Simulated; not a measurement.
# Electron–phonon renormalisation of the gap of CaC2, part 2 of 4

How does the gap of CaC2 change when the atoms vibrate? The cell was relaxed beforehand at this level; its volume lies 4.2 % under that of the starting entry.

DFT PBEsol, scalar-relativistic, plane waves, PAW.

So far, gap on the ground-state mesh (eV): step 2 (tighter thresholds) 2.19. The relaxed cell has a, b, c = 3.733, 4.844, 5.261 Å (conventional setting).

## Step 4: Linear response at Γ

The response to fields and displacements at Γ gives ε∞, the Born charges and the optical modes.

Contents of input.yaml:

```yaml
crystal:
  lattice:
    - [-1.8665496542, 2.4222254663, 2.6303874498]
    - [1.8665496542, -2.4222254663, 2.6303874498]
    - [1.8665496542, 2.4222254663, -2.6303874498]
  atoms:
    - { symbol: Ca, position: [0.0, 0.0, 0.0] }
    - { symbol: C, position: [0.3703503395, 0.5, 0.8703503395] }
    - { symbol: C, position: [0.6296496605, 0.5, 0.1296496605] }
kpoints:
  mp_grid: { grid: [10, 10, 10] }
hamiltonian:
  xc: pbesol
scf:
  occupations: { method: fixed }
output:
  eigenvalues: true
phonons:
  method: dfpt
  dielectric: true
  rigid_motions: translations
```

Started as:

```console
$ dft run input.yaml --threads 16 --pin off --max-ram 61440MiB --backend cuda --events-out ev --progress --plain --runs-dir out --max-vram 78GiB
```

Numbers of over 12 decimals in the logs are rounded to 6 here.

The log of the run:

```text
[...]
GPU FFT provider: cuFFT
GPU libraries: cuBLAS 13.8.1, cuFFT 12.4.0, cuSOLVER 12.3.2
[...]
Crystal: 3 atoms, lattice volume = 47.570 Å³
Basis set: ecut = 420 eV, 927 PW (Γ), exchange–correlation on 54×54×54 points (8 copies of the dense FFT grid, shifted against one another)
Bands: 13, of which v1, the nominal top of the filled ones, is band 9 counted from 1 (8 counted from 0)
Symmetry: 8 space group operations
k-points: 504 of 1000 (irreducible under 1 space group operation, time reversal used)
[...]
GPU buffer pool allocated for 19683 grid points (all kernels)
[...]
SCF iter   1: F=—  HF=-2286.889936 eV  |F-HF|=—  |Δ(HF+E_count)|=         —  Δρ=6.07e-3  dr2=1.87e-2  ethr=1.77e-3  ⟨swp⟩=4.0  Hψ=35647  notcnv=0  defer=396
[...]
SCF iter   8: F=-2286.885986 eV  HF=-2286.885986 eV  |F-HF|=9.09e-13  |Δ(HF+E_count)|=  7.41e-11  Δρ=7.37e-8  dr2=1.93e-12  ethr=1.00e-12  ⟨swp⟩=8.7  Hψ=44679  notcnv=0
SCF 1 converged in 8 iterations: F = -2286.885986 eV  dr2 = 1.93e-12
[...]
NSCF: frozen V_eff on 1 k-points
[...]
DFPT response loops at q = (0, 0, 0) (fractional): preconditioner auto → none (the input reference at scf.mixing.eps_inf says where Resta's filter doesn't serve); β = 0.50; Anderson in place of MSR1; while a model of the screening serves, it and β = 1 on shorter waves in the place of filter and β
[...]
DFPT response loops at Γ: preconditioner auto → none (the input reference at scf.mixing.eps_inf says where Resta's filter doesn't serve); β = 0.50; Broyden in place of MSR1
SCF converged after 8 iterations
Free energy (F): -2286.885986 eV
[...]
Internal energy: -2286.885986 eV  (E = F + TS)
E sigma→0 (E₀):  -2286.885986 eV
Fermi energy:    4.475377 eV
[...]
--- Band table (eV; the first three rows and the last of 504) ---
  k-point 0: bands = [... 5 lower, 2.1716, 2.2233, 3.9556, 4.2047, 6.6605, 8.0178, 10.1558, 10.4430]
  k-point 1: bands = [... 5 lower, 1.6168, 2.7210, 3.8523, 4.0833, 6.8269, 8.3079, 10.3358, 10.3531]
  k-point 2: bands = [... 5 lower, 1.1610, 3.0458, 3.6447, 3.8662, 7.0891, 8.8470, 10.3267, 10.8218]
  k-point 503: bands = [... 5 lower, 1.0303, 2.2473, 3.3623, 3.5983, 8.8303, 9.3685, 11.2122, 11.9371]
--- Phonons (Γ-DFPT): 6 representative perturbations + reference (Σ response iterations 29) ---
  k mesh reduced under 1 symmetry operation, with k and −k counted as one. Each operation leaves every solved perturbation unchanged. A smaller set is not considered because the run solves the response to a homogeneous field
  ASR residual: 2.875e-5 → 0.000e0 eV/Å²; symmetrization residual: 4.815e-8 eV/Å²
  ASR residual per site (eV/Å²): 2.87e-5 1.76e-5 1.76e-5
  Γ frequencies (cm⁻¹): 0.00 0.00 0.00 220.41 259.26 263.95 277.98 315.00 1884.87
  ε∞ (high-frequency dielectric tensor):
        3.583639     0.000000    -0.000000
        0.000000     4.665927     0.000000
       -0.000000    -0.000000     3.878209
  ε⁰ (static dielectric tensor: ions relaxed, cell fixed):
        8.453630     0.000000     0.000000
        0.000000    10.295445    -0.000000
        0.000000    -0.000000     9.248823
  ε⁰ − ε∞ (ionic part):
        4.869990     0.000000     0.000000
        0.000000     5.629519    -0.000000
        0.000000    -0.000000     5.370614
  softest optical mode at Γ: 220.41 cm⁻¹; the repairs (sum rule, projections) moved no ω² at Γ by more than (0.64 cm⁻¹)²
  Born effective charges Z* (e; rows j = field, columns β = displacement):
    site 0:
         2.21959    0.00000   -0.00000
         0.00000    2.34401   -0.00000
        -0.00000   -0.00000    2.45474
    site 1:
        -1.10979   -0.00000   -0.00000
        -0.00000   -1.17201    0.00000
        -0.00000    0.00000   -1.22737
    site 2:
        -1.10979    0.00000    0.00000
        -0.00000   -1.17201   -0.00000
         0.00000    0.00000   -1.22737
  Z* charge neutrality: 5.572e-5 e pre-enforcement
  k-mesh period / interband length: 40.3 Å / 1.55 Å = 26.10 at k = (0.0000, 0.0000, -0.5000), direct gap 3.229 eV — 14 or more, which is no proof of convergence
  optical modes at Γ without the LO–TO term, one row a degenerate level:
      ω (cm⁻¹)  modes    IR ((D/Å)²/amu)
        220.41      1             0.0000
        259.26      1             8.4397
        263.95      1             7.5675
        277.98      1             9.2558
        315.00      1             0.0000
       1884.87      1             0.0000
  optical modes at Γ + LO–TO along q̂ = [1.0000, 0.0000, 0.0000]:
      ω (cm⁻¹)  modes    IR ((D/Å)²/amu)
        220.41      1             0.0000
        259.26      1             8.4397
        277.98      1             9.2558
        315.00      1             0.0000
        405.40      1             7.5675
       1884.87      1             0.0000
  optical modes at Γ + LO–TO along q̂ = [0.0000, 1.0000, 0.0000]:
      ω (cm⁻¹)  modes    IR ((D/Å)²/amu)
        220.41      1             0.0000
        263.95      1             7.5675
        277.98      1             9.2558
        315.00      1             0.0000
        385.12      1             8.4397
       1884.87      1             0.0000
  optical modes at Γ + LO–TO along q̂ = [0.0000, 0.0000, 1.0000]:
      ω (cm⁻¹)  modes    IR ((D/Å)²/amu)
        220.41      1             0.0000
        259.26      1             8.4397
        263.95      1             7.5675
        315.00      1             0.0000
        429.28      1             9.2558
       1884.87      1             0.0000
```

Run time: 21 s. Hardware: 1 × NVIDIA GB200 with 16 threads of Arm Neoverse V2, shared host; peak memory 2.1 GiB; 2.8 min of CPU time.

Numbers from this step:

```
point group : mmm
```

ε∞:

```
3.58 0.00 0.00
0.00 4.67 0.00
0.00 0.00 3.88
```

ε₀ (ions relaxed, fixed cell):

```
 8.45  0.00  0.00
 0.00 10.30  0.00
 0.00  0.00  9.25
```

Born charge (rows field, columns displacement) (e), principal values of the symmetric part by kind of site:

| atom | atoms with these values | low | middle | high | mean |
| --- | --- | --- | --- | --- | --- |
| Ca1 | 1 | 2.22 | 2.34 | 2.45 | 2.34 |
| C2 | 2 | -1.23 | -1.17 | -1.11 | -1.17 |

In full for C2:

```
-1.11  0.00  0.00
 0.00 -1.17  0.00
 0.00  0.00 -1.23
```

Transverse modes. Infrared lines, with heights relative to the strongest:

```
position (cm⁻¹)  label  IR intensity ((D/A)^2/amu), degenerate modes summed, relative
            220    B1g                                                            0.0
            259    B2u                                                             91
            264    B3u                                                             82
            278    B1u                                                            100
            315    B3g                                                            0.0
           1885     Ag                                                            0.0
```

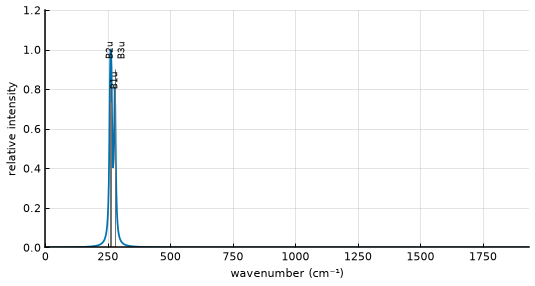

The infrared spectrum, broadened with Lorentzians of width 8 cm⁻¹; bars mark the lines.

No LO-TO term; unit eigenvectors of the mass-weighted matrix. The modes at Γ (shares of kinetic energy by element, %):

```csv
mode,frequency (cm⁻¹),symmetry,Ca %,C %
1,0.0,-,63,37
2,0.0,-,63,37
3,0.0,-,63,37
4,220.4,B1g,0,100
5,259.3,B2u,37,63
6,263.9,B3u,37,63
7,278.0,B1u,37,63
8,315.0,B3g,0,100
9,1884.9,Ag,0,100
```

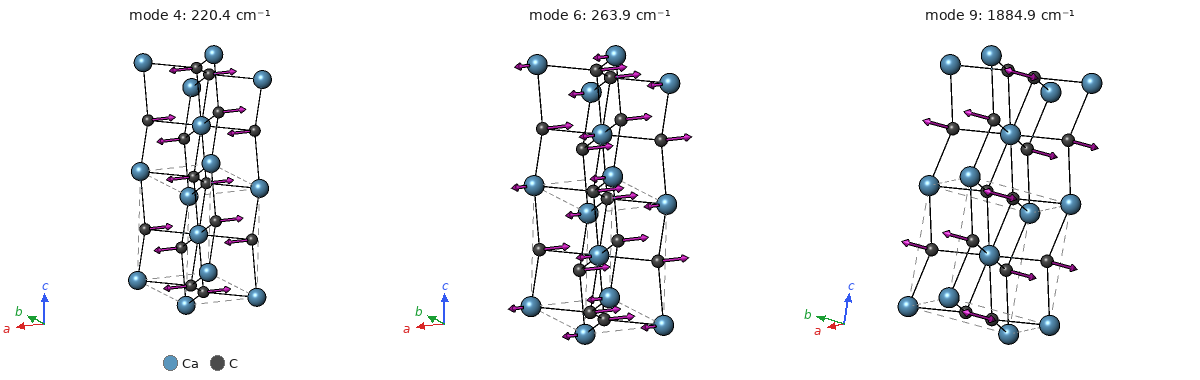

Displacement patterns of modes 4, 6 and 9 at Γ; arrows are exaggerated. 1×1×2 conventional cells are drawn. Some periodic images of atoms are drawn too.

The ions raise the dielectric constant from 4.04 to 9.33, as means over the axes. At Γ itself the modes leave out the LO-TO term; with it the longitudinal polar modes lie above their transverse partners.

## Step 5: Phonons, q mesh 3×3×3

input.yaml, the sections that differ from step 4:

```yaml
kpoints:
  mp_grid: { grid: [12, 12, 12] }
phonons:
  method: dfpt
  qmesh: [3, 3, 3]
  temperatures: { t_max: 1000, t_step: 50 }
  qpath:
    path:
      - [[0.0, 0.0, 0.0], [-0.37588664, 0.37588664, 0.37588664], [-0.33788363, 0.33788363, 0.41388966], [0.0, 0.0, 0.5], [0.25, 0.25, 0.25], [0.0, 0.5, 0.0], [0.37588664, 0.62411336, -0.37588664], [0.5, 0.5, -0.5], [0.0, 0.0, 0.0], [0.46199699, -0.46199699, 0.46199699], [0.5, 0.0, 0.0], [0.25, 0.25, 0.25]]
      - [[0.33788363, -0.33788363, 0.58611034], [0.46199699, -0.46199699, 0.46199699]]
      - [[0.53800301, 0.46199699, -0.46199699], [0.5, 0.5, -0.5]]
    npoints: 10
# crystal, hamiltonian, scf, output: as in step 4
```

The log of the run:

```text
Warning: phonons: the dynamical matrix that this run interpolates holds no multipole term above the dipole-dipole one, and a site of this crystal is no centre of inversion, so its interpolated transverse optical and acoustic branches and sound speeds can stay off near Gamma, and the density of states and the thermodynamics with them. What a run solves at a wave vector of phonons.qpoints, Gamma apart, where the deck admits one, is free of this, and under fd what a larger phonons.supercell samples
[...]
Crystal: 3 atoms, lattice volume = 47.570 Å³
Basis set: ecut = 420 eV, 927 PW (Γ), exchange–correlation on 54×54×54 points (8 copies of the dense FFT grid, shifted against one another)
Bands: 13, of which v1, the nominal top of the filled ones, is band 9 counted from 1 (8 counted from 0)
Symmetry: 8 space group operations
k-points: 280 of 1728
[...]
SCF iter   1: F=—  HF=-2286.889906 eV  |F-HF|=—  |Δ(HF+E_count)|=         —  Δρ=6.08e-3  dr2=1.88e-2  ethr=1.77e-3  ⟨swp⟩=4.0  Hψ=19784  notcnv=0  defer=246
[...]
SCF iter   2: F=—  HF=-2286.885480 eV  |F-HF|=—  |Δ(HF+E_count)|=   4.43e-3  Δρ=1.46e-3  dr2=9.26e-4  ethr=1.05e-4  ⟨swp⟩=2.1  Hψ=7544  notcnv=0  defer=556
[...]
SCF iter   8: F=-2286.885971 eV  HF=-2286.885971 eV  |F-HF|=9.09e-13  |Δ(HF+E_count)|=  1.15e-10  Δρ=7.37e-8  dr2=2.00e-12  ethr=1.00e-12  ⟨swp⟩=6.7  Hψ=25479  notcnv=0
SCF 1 converged in 8 iterations: F = -2286.885971 eV  dr2 = 2.00e-12
[...]
k-points: 868 of 1728 (irreducible under 1 space group operation, time reversal used)
[...]
SCF iter   2: F=—  HF=-2286.885971 eV  |F-HF|=—  |Δ(HF+E_count)|=   1.85e-5  Δρ=8.70e-7  dr2=4.86e-10  ethr=2.12e-12  ⟨swp⟩=4.4  Hψ=31693  notcnv=0  defer=796
[...]
SCF 2 converged in 3 iterations: F = -2286.885971 eV  dr2 = 8.87e-11
[...]
SCF converged after 8 iterations
[...]
Born effective charges Z* (e; rows j = field, columns β = displacement):
    site 0:
         2.21959   -0.00000   -0.00000
         0.00000    2.34402    0.00000
         0.00000    0.00000    2.45474
    site 1:
        -1.10980   -0.00000   -0.00000
        -0.00000   -1.17201   -0.00000
        -0.00000   -0.00000   -1.22737
    site 2:
        -1.10980    0.00000    0.00000
         0.00000   -1.17201    0.00000
         0.00000    0.00000   -1.22737
  Z* charge neutrality: 5.016e-5 e pre-enforcement
[...]
optical modes at Γ without the LO–TO term, one row a degenerate level:
      ω (cm⁻¹)  modes    IR ((D/Å)²/amu)
        220.37      1             0.0000
        259.26      1             8.4397
        263.95      1             7.5675
        277.97      1             9.2559
        315.03      1             0.0000
       1884.87      1             0.0000
  optical modes at Γ + LO–TO along q̂ = [1.0000, 0.0000, 0.0000]:
      ω (cm⁻¹)  modes    IR ((D/Å)²/amu)
        220.37      1             0.0000
        259.26      1             8.4397
        277.97      1             9.2559
        315.03      1             0.0000
        405.40      1             7.5675
       1884.87      1             0.0000
  optical modes at Γ + LO–TO along q̂ = [0.0000, 1.0000, 0.0000]:
      ω (cm⁻¹)  modes    IR ((D/Å)²/amu)
        220.37      1             0.0000
        263.95      1             7.5675
        277.97      1             9.2559
        315.03      1             0.0000
        385.11      1             8.4397
       1884.87      1             0.0000
  optical modes at Γ + LO–TO along q̂ = [0.0000, 0.0000, 1.0000]:
      ω (cm⁻¹)  modes    IR ((D/Å)²/amu)
        220.37      1             0.0000
        259.26      1             8.4397
        263.95      1             7.5675
        315.03      1             0.0000
        429.27      1             9.2559
       1884.87      1             0.0000
--- Phonons (arbitrary-q DFPT): 8 irreducible q on the 3×3×3 mesh ---
  q = [0.0000, 0.0000, 0.0000] (star 1, of the zone-centre solve; hermiticity 3.13e-12, symmetrization 2.18e-15): -0.00 0.00 0.00 220.37 259.26 263.95 277.97 315.03 1884.87
  q = [0.0000, 0.0000, 0.3333] (star 4, 6 solved perturbations in 4680 linear systems a pass and spin channel, the states on 936 of 1728 k-point pairs; hermiticity 4.33e-12, symmetrization 4.69e-13): 103.64 108.66 176.94 261.80 275.51 283.95 297.33 321.49 1886.22
[...]
sum rule: each row above includes the acoustic sum rule's correction from the zone centre's row sums; it moved no ω² by more than (0.66 cm⁻¹)²
  mesh force constants: q→R imaginary residual 0.00e0; ASR residual 3.507e-5 → 0.000e0 eV/Å²; symmetrization residual 1.421e-14 eV/Å²
  interpolated dispersion: 134 rows × 9 modes
  density of states and harmonic sums: on the 18×21×21 q-mesh, interpolated from the force constants of a 3×3×3 supercell (with the dipole–dipole term)
  largest difference from the sums on the solved wave vectors: F 2.17e-3 eV, S 1.05e-5 and C_V 6.78e-6 eV/K
  zero-point energy: 0.229554 eV/cell   skipped modes (ω ≤ 0): 120, of them read as no rigid motion or as one in doubt: 117 (3.149e-2 modes/cell left out, lowest -36.96 cm⁻¹)   left out of the sums: 3.54e-3 of the cell's modes: C_V's classical limit lies that fraction below 3 k_B per atom; for a crystal, a wire or a layer, F and S can be off by more, and a phonons.interpolated_qmesh denser along its periods is the remedy for the sampling
```

Wall time 31 s (1 × NVIDIA GB200 with 16 threads); peak memory 2.7 GiB; 4.2 min of CPU time.

This step gave:

- VBM k: 0.25, -0.25, 0.25
- ε static absent: rigid_motions_undeclared
- lowest frequency on the path: -36.69 cm⁻¹
- zero point energy: 0.2296 eV/cell
- unstable on mesh: no
- share of imaginary modes: 0.0033
- highest frequency on the path or at a solved wavevector: 1891 cm⁻¹
- mean frequency: 412.8 cm⁻¹
- edges of the widest gap between branches, on path and mesh: 425, 1885 cm⁻¹, widest gap in the spectrum
- gap on the ground-state mesh: 2.164 eV

LO-TO term included. Phonon branches along the path, in cm⁻¹:

```
     point  branch 1  branch 2  branch 3  branch 4  branch 5  branch 6  branch 7  branch 8  branch 9
         Γ         0         0         0       220       259       278       315       405      1885
         X        91       167       196       208       242       259       292       315      1890
         L        98       164       191       213       244       260       291       315      1890
         T       112       113       210       277       282       286       290       294      1887
         W       127       202       208       225       267       286       309       316      1886
         R       -23       186       230       237       251       277       279       342      1888
        X1        91       167       196       208       242       259       292       315      1890
         Z       118       124       166       186       226       268       281       325      1891
         Γ         0         0         0       220       259       264       315       429      1885
         Y       115       132       164       188       229       269       280       324      1890
         S        63       162       211       230       243       257       327       342      1886
         W       127       202       208       225       267       286       309       316      1886
jump to L1        98       164       191       213       244       260       291       315      1890
         Y       115       132       164       188       229       269       280       324      1890
jump to Y1       115       132       164       188       229       269       280       324      1890
         Z       118       124       166       186       226       268       281       325      1891
```

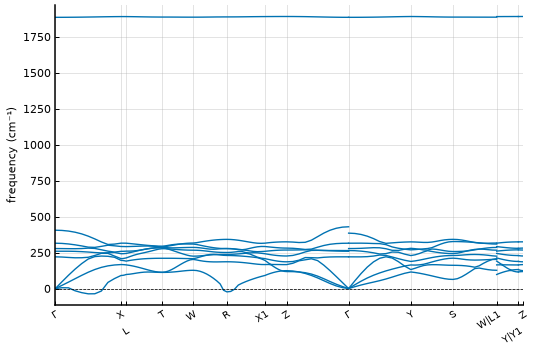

Phonon branches along the path.

The phonon density of states has structure finer than the step of the table below, so its rows give means over 200 cm⁻¹, whole bins alone (the curve runs from -30 to 1890 cm⁻¹). Peaks (cm⁻¹: height): 270.0: 0.0738.

Tetrahedra on 18 21 21, mean over bins of 20 cm⁻¹. Phonon density of states against wavenumber; means over each step:

```csv
wavenumber (cm⁻¹),phonon density of states (1/cm⁻¹/cell)
200,0.0295
400,0.00683
600,0
```

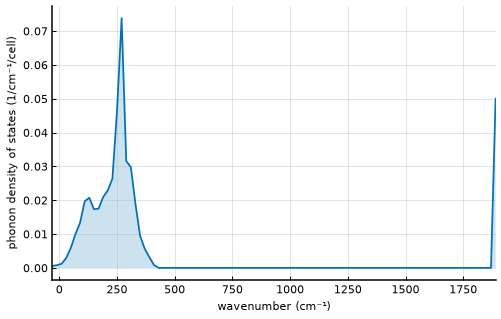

Phonon density of states against wavenumber.

(Continued in part 3 of 4.)

[Launcher and loader lines and one remark on files are left out of these logs.]

[Logs are printed without paths, hosts, clocks, repeated set-up lines and the standing remarks that a program may print on its own settings, such as how far it seeks lower states.]

[Hosts, paths, dates, database ids (printed as entryN), source tags and the programs' standing remarks are cut or masked in the printed files.]
